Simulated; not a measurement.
# Free energy of Ge against volume

Germanium (Ge) in the cubic space group Fd3̄m. Phonons at six volumes (PBEsol) give the vibrational free energy that is added to the static energy. Triangles mark the minima; the curves are shifted so that they don't overlap.

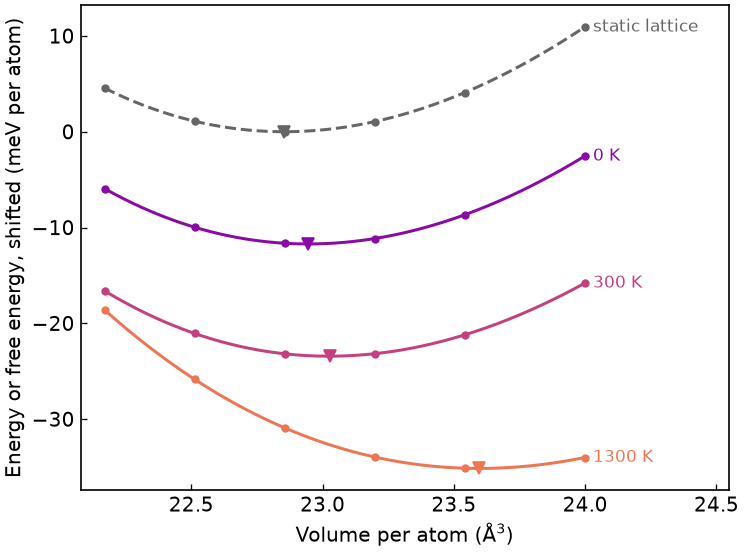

Zero-point vibrations alone move the best volume from 22.85 to 22.94 Å³ per atom, by 0.40 %. At 1300 K the minimum lies at 23.59 Å³, 2.8 % above that at 0 K. Where phonons soften on expansion, a larger volume gains entropy, and with temperature that outweighs the elastic cost.

Values given without a source come from calculations.

The run (DFPT phonons, PBEsol, Ge, 2 atoms, k-mesh 16×16×16, cutoff 420 eV, q-mesh 4×4×4) took 3 min on 8 threads of Arm Neoverse V2, shared host.
